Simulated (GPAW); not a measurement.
# PbSe (Clausthalite): changed settings of a GW run in GPAW

A base run on PbSe (Clausthalite), then changed inputs.

Program: GPAW 26.7.0. Level of theory: PBE and many-body steps on it, plane waves. Results are calculated unless marked as measured.

### 1. The structure

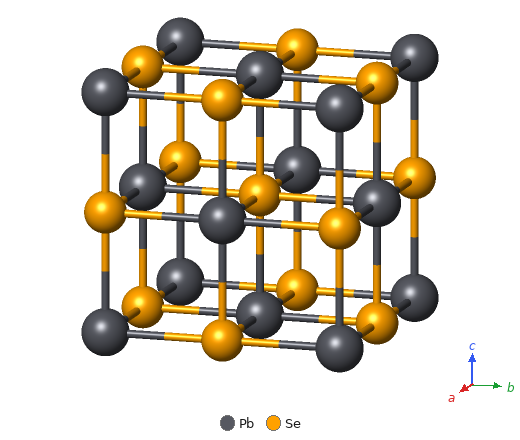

The starting structure, seen slightly off an axis (lead dark grey, selenium orange). This picture shows the conventional cell, with its axes. Some periodic images of atoms are drawn too.

Coordinates:

```cif
data_structure
_symmetry_space_group_name_H-M 'P 1'
_symmetry_Int_Tables_number 1
_cell_length_a 4.3284
_cell_length_b 4.3284
_cell_length_c 4.3284
_cell_angle_alpha 60.000
_cell_angle_beta 60.000
_cell_angle_gamma 60.000
_cell_volume 57.34
loop_
_atom_site_label
_atom_site_type_symbol
_atom_site_fract_x
_atom_site_fract_y
_atom_site_fract_z
_atom_site_occupancy
Pb1 Pb 0.00000 0.00000 0.00000 1
Se2 Se 0.50000 0.50000 0.50000 1
```

The cell and positions come from the Crystallography Open Database and are kept as given unless a step says otherwise. Spin-orbit coupling is left out unless a step names it.

### 2. Base

This step: GPAW 26.7.0; G0W0 on PBE, plane waves, PAW.

G0W0 replaces the xc potential by the self-energy, built once from these orbitals. Only a window of levels is corrected, while the sums run over the empty bands that the input names.

run.py reads:

```python
import json
import numpy as np
from gpaw.mpi import world
from gpaw.response.g0w0 import G0W0

gw = G0W0('full.gpw',
    filename='gw',
    kpts=[0, 7],
    bands=(8, 12),
    ecut=90,
    nbands=111,
    integrate_gamma='WS',
    ppa=True)
gw.calculate()
res = {mode: {k: v for k, v in r.items() if k != 'sigma_eskwn'}
       for mode, r in gw.all_results.items()}

if world.rank == 0:
    with open('result.json', 'w') as f:
        json.dump(res, f, default=lambda x: x.tolist())
```

On the command line:

```sh
$ mpirun -n 4 gpaw python run.py
```

Numbers of over 12 decimals in the logs are rounded to 6 here.

What it wrote:

```text
Using integrator: PointIntegrator
FrequencyGridDescriptor(from 0.000+0.000j to 0.000+27.211j eV, 2 points)
Nonperiodic BCs:  [False False False]
Using integrator: PointIntegrator
FrequencyGridDescriptor(from 0.000+0.000j to 0.000+27.211j eV, 2 points)
Nonperiodic BCs:  [False False False]
  ___  _ _ _
 |   || | | |
 | | || | | |
 |__ ||_____|
 |___|

BZ k-points: Symmetries present (total): 48

  [... matrices ...]
64 k-points: 4 x 4 x 4 Monkhorst-Pack grid + [1/8,1/8,1/8]
8 k-points in the irreducible part of the Brillouin zone
       k-points in crystal coordinates                weights
   0:     0.00000000    0.00000000    0.00000000          1/64
   1:     0.25000000    0.25000000    0.00000000          6/64
   2:     0.25000000    0.25000000    0.25000000          8/64
   3:     0.50000000    0.25000000   -0.25000000          6/64
   4:     0.50000000    0.25000000    0.25000000         12/64
   5:     0.50000000    0.50000000    0.00000000          3/64
   6:     0.50000000    0.50000000    0.25000000         24/64
   7:     0.50000000    0.50000000    0.50000000          4/64

Distributing spins, k-points and bands (1 x 2 x 4) over 4 processes
Number of blocks: 1

Quasi particle states:
k-points (IBZ indices): [0, 7]
Band range: (8, 12)
  [... matrices ...]
Computational parameters:
Plane wave cut-off: 90 eV
Number of bands: 111
Coulomb cutoff: None
Broadening: 0.1 eV

fxc modes: GW
Kernel: RPA
Using Godby-Needs plasmon-pole approximation:
  Fitting energy: i*E0, E0 = 1.000 Hartree
Summing all q:

Calculating screened Coulomb potential
No Coulomb truncation
FrequencyGridDescriptor(from 0.000+0.000j to 0.000+27.211j eV, 2 points)
Removing empty qpoint cache files...

Calculating chi0 body with:
    Ground state adapter containing:
    Number of spins: 1
    Number of kpoints: 64
    Number of irreducible kpoints: 8
    Number of completely occupied states: 10
    Number of partially occupied states: 10
    Occupied states memory: 2.109375 M / cpu

    Linear response parametrization:
    q_c: [0.0, 0.0, 0.0]
    Number of frequency points: 2
    Planewave cutoff: 90.0
    Number of bands: 111
    Number of planewaves: 113
    Broadening (eta): 1e-06
    comm.size: 4
    kncomm.size: 4
    blockcomm.size: 1

    Memory estimate of potentially large arrays:
        chi0_wGG: 0.389679 M / cpu
Integrating chi0 body.

Symmetries of q_c:
    Direct symmetries (Uq -> q): 48
    Indirect symmetries (TUq -> q): 0
In total 48 allowed symmetries.

  [... matrices ...]
8 groups of equivalent kpoints. 87.5% reduction.

Integral kind: response function
Integrating chi0 head and wings.

Symmetries of q_c:
    Direct symmetries (Uq -> q): 48
    Indirect symmetries (TUq -> q): 0
In total 48 allowed symmetries.

  [... matrices ...]
8 groups of equivalent kpoints. 87.5% reduction.

Integral kind: response function wings

Calculating chi0 body with:
    Ground state adapter containing:
    Number of spins: 1
    Number of kpoints: 64
    Number of irreducible kpoints: 8
    Number of completely occupied states: 10
    Number of partially occupied states: 10
    Occupied states memory: 2.109375 M / cpu

    Linear response parametrization:
[... the further q-points ...]

Results:
f:      Occupation numbers
eps:     KS-eigenvalues [eV]
vxc:     KS vxc [eV]
exx:     Exact exchange [eV]
sigma:   Self-energies [eV]
dsigma:  Self-energy derivatives
Z:       Renormalization factors
qp:      QP-energies [eV]

k-point 0 (0): (0.000, 0.000, 0.000)                GW
band       f     eps     vxc     exx   sigma  dsigma       Z      qp
                                                                   GW
   8   1.000   4.214 -14.165 -16.750   2.180  -0.301   0.769   3.903
   9   1.000   4.214 -14.165 -16.750   2.180  -0.301   0.769   3.903
  10   0.000  10.793 -13.474  -8.567  -4.587  -0.283   0.780  11.042
  11   0.000  10.793 -13.474  -8.567  -4.587  -0.283   0.780  11.042

k-point 1 (7): (0.500, 0.500, 0.500)                GW
band       f     eps     vxc     exx   sigma  dsigma       Z      qp
                                                                   GW
   8   1.000   4.628 -14.794 -17.183   1.999  -0.294   0.773   4.327
   9   1.000   6.140 -15.903 -16.812   0.851  -0.269   0.788   6.094
  10   0.000   6.385 -11.271  -8.143  -3.215  -0.246   0.803   6.315
  11   0.000   7.779 -11.907  -8.446  -3.440  -0.248   0.801   7.796
```

Elapsed: 29 s, on 4 MPI ranks of Arm Neoverse V1, shared host; peak memory 1.2 GiB; 1.9 min of CPU time.

Numbers from this step:

* G0W0 gap on the points computed: 0.2210 eV
* least direct G0W0 gap on the computed points: 0.2210 eV
* Z at the valence top: 0.7881
* Z at the conduction bottom: 0.8028
* starting gap on the mesh: 0.2446 eV
* k of the valence top: 0.5, 0.5, 0.5
* k of the conduction bottom: 0.5, 0.5, 0.5

The gap on the mesh goes from 0.24 eV to 0.22 eV, a correction of −0.02 eV.

### 3. Low response cutoff

Changes to run.py since step 2:

```diff
@@ -9,4 +9,4 @@
     bands=(8, 12),
-    ecut=90,
-    nbands=111,
+    ecut=30,
+    nbands=171,
     integrate_gamma='WS',
```

On the command line:

```sh
$ mpirun -n 4 gpaw python run.py
```

What it wrote:

```text
Using integrator: PointIntegrator
FrequencyGridDescriptor(from 0.000+0.000j to 0.000+27.211j eV, 2 points)
Nonperiodic BCs:  [False False False]
Using integrator: PointIntegrator
FrequencyGridDescriptor(from 0.000+0.000j to 0.000+27.211j eV, 2 points)
Nonperiodic BCs:  [False False False]
  ___  _ _ _
 |   || | | |
 | | || | | |
 |__ ||_____|
 |___|

BZ k-points: Symmetries present (total): 48

  [... matrices ...]
64 k-points: 4 x 4 x 4 Monkhorst-Pack grid + [1/8,1/8,1/8]
8 k-points in the irreducible part of the Brillouin zone
       k-points in crystal coordinates                weights
   0:     0.00000000    0.00000000    0.00000000          1/64
   1:     0.25000000    0.25000000    0.00000000          6/64
   2:     0.25000000    0.25000000    0.25000000          8/64
[...]
6:     0.50000000    0.50000000    0.25000000         24/64
   7:     0.50000000    0.50000000    0.50000000          4/64

Distributing spins, k-points and bands (1 x 2 x 4) over 4 processes
Number of blocks: 1

Quasi particle states:
k-points (IBZ indices): [0, 7]
Band range: (8, 12)
  [... matrices ...]
Computational parameters:
Plane wave cut-off: 30 eV
Number of bands: 171
Coulomb cutoff: None
Broadening: 0.1 eV

fxc modes: GW
Kernel: RPA
Using Godby-Needs plasmon-pole approximation:
  Fitting energy: i*E0, E0 = 1.000 Hartree
Summing all q:

Calculating screened Coulomb potential
No Coulomb truncation
FrequencyGridDescriptor(from 0.000+0.000j to 0.000+27.211j eV, 2 points)
Removing empty qpoint cache files...

Calculating chi0 body with:
    Ground state adapter containing:
    Number of spins: 1
    Number of kpoints: 64
    Number of irreducible kpoints: 8
    Number of completely occupied states: 10
    Number of partially occupied states: 10
[...]
Number of frequency points: 2
    Planewave cutoff: 30.0
    Number of bands: 171
    Number of planewaves: 15
    Broadening (eta): 1e-06
    comm.size: 4
    kncomm.size: 4
    blockcomm.size: 1

    Memory estimate of potentially large arrays:
        chi0_wGG: 0.00686646 M / cpu
Integrating chi0 body.

Symmetries of q_c:
    Direct symmetries (Uq -> q): 48
    Indirect symmetries (TUq -> q): 0
In total 48 allowed symmetries.

  [... matrices ...]
8 groups of equivalent kpoints. 87.5% reduction.

Integral kind: response function
Integrating chi0 head and wings.

Symmetries of q_c:
    Direct symmetries (Uq -> q): 48
    Indirect symmetries (TUq -> q): 0
In total 48 allowed symmetries.

  [... matrices ...]
8 groups of equivalent kpoints. 87.5% reduction.

Integral kind: response function wings

Calculating chi0 body with:
    Ground state adapter containing:
    Number of spins: 1
    Number of kpoints: 64
    Number of irreducible kpoints: 8
    Number of completely occupied states: 10
    Number of partially occupied states: 10
    Occupied states memory: 2.109375 M / cpu

    Linear response parametrization:
[... the further q-points ...]

Results:
f:      Occupation numbers
eps:     KS-eigenvalues [eV]
vxc:     KS vxc [eV]
exx:     Exact exchange [eV]
sigma:   Self-energies [eV]
dsigma:  Self-energy derivatives
Z:       Renormalization factors
qp:      QP-energies [eV]

k-point 0 (0): (0.000, 0.000, 0.000)                GW
band       f     eps     vxc     exx   sigma  dsigma       Z      qp
                                                                   GW
   8   1.000   4.214 -14.165 -16.750   2.545  -0.281   0.781   4.183
   9   1.000   4.214 -14.165 -16.750   2.545  -0.281   0.781   4.183
  10   0.000  10.793 -13.474  -8.567  -4.294  -0.270   0.788  11.276
[...]
k-point 1 (7): (0.500, 0.500, 0.500)                GW
band       f     eps     vxc     exx   sigma  dsigma       Z      qp
                                                                   GW
[...]
10   0.000   6.385 -11.271  -8.143  -3.105  -0.238   0.808   6.403
  11   0.000   7.779 -11.907  -8.446  -3.180  -0.240   0.807   8.006
```

Run time: 35 s. Hardware: 4 MPI ranks; peak memory 1.2 GiB.

Numbers from this step:

```
G0W0 gap on the points computed              : 0.01044 eV
least direct G0W0 gap on the computed points : 0.01044 eV
Z at the valence top                         : 0.7993
Z at the conduction bottom                   : 0.8077
starting gap on the mesh                     : 0.2446 eV
k of the valence top                         : 0.5, 0.5, 0.5
k of the conduction bottom                   : 0.5, 0.5, 0.5
```

### 4. Unknown kernel

This step: G0W0 with a vertex from the B3LYP kernel on PBE, plane waves, PAW.

Changes to run.py since step 3:

```diff
@@ -9,6 +9,7 @@
     bands=(8, 12),
-    ecut=30,
+    ecut=120,
     nbands=171,
     integrate_gamma='WS',
-    ppa=True)
+    ppa=True,
+    xc='B3LYP')
 gw.calculate()
```

On the command line:

```sh
$ mpirun -n 4 gpaw python run.py
```

What it wrote:

```text
Using integrator: PointIntegrator
FrequencyGridDescriptor(from 0.000+0.000j to 0.000+27.211j eV, 2 points)
Nonperiodic BCs:  [False False False]
Using integrator: PointIntegrator
FrequencyGridDescriptor(from 0.000+0.000j to 0.000+27.211j eV, 2 points)
Nonperiodic BCs:  [False False False]

--- the script ended with ---
AttributeError: 'XCFlags' object has no attribute 'xc'
```

Run time: 13 s. Hardware: 4 MPI ranks; peak memory 0.54 GiB.

The run stopped with an error after 13 s.

The program's words: AttributeError: 'XCFlags' object has no attribute 'xc'

The fault put into this input: unknown kernel.

### 5. Side by side

Times are wall times on 4 MPI ranks of Arm Neoverse V1, shared host, good to a factor of about two.

```
                run   mesh  bands  screening cutoff (eV)  DFT gap (eV)  gap on the mesh (eV)  direct (eV)  time
               base  4×4×4    111                     90         0.245                 0.221        0.221  29 s
low response cutoff  4×4×4    171                     30         0.245                 0.010        0.010  35 s
```

### 6. Results

```json
{
 "base": "0.221 eV",
 "low response cutoff": "0.010 eV",
 "known limits": "not at the basis limit; model gap, bands may invert with spin-orbit coupling; no spin-orbit coupling; coarse k mesh"
}
```

**Reading.** Low response cutoff: −0.211 eV against base (keys changed: ecut_chi and nbands; the shift is their joint effect). Bands and cutoff are finite, so the gap is not at the basis limit. The miss can reach some tenths of an eV and take either sign; the mesh is an error of its own. These stock PAW sets were not made for GW; the filled d or f shell of Se lies in the frozen core, which bears on start and correction. In the G0W0 runs levels were corrected at 2 k points alone, so a gap called «on the mesh» is the least over those, and an edge elsewhere would be missed. The 4×4×4 mesh is coarse for this cell, which bears on the long-range parts of exchange and screening. Where an edge is built on 6p states of lead, bismuth or thallium, scalar-relativistic gaps usually stand too wide, by a few tenths to over one eV. With atoms this heavy and so narrow a gap, spin-orbit coupling can invert the bands. These scalar-relativistic gaps are then model values, not to be set against experiment, and a spin-orbit change taken from DFT can't simply be added.

[Paths, hosts, dates, memory and timing lines, banners, echoed tables and standing remarks are left out of the program output.]

[Logs are printed without paths, hosts, clocks, repeated set-up lines and the standing remarks that a program may print on its own settings, such as how far it seeks lower states.]

[Runs of the session that timed out or met a known fault of the program may be left out.]

[Hosts, paths, dates, database ids (printed as entryN), source tags and the programs' standing remarks are cut or masked in the printed files.]
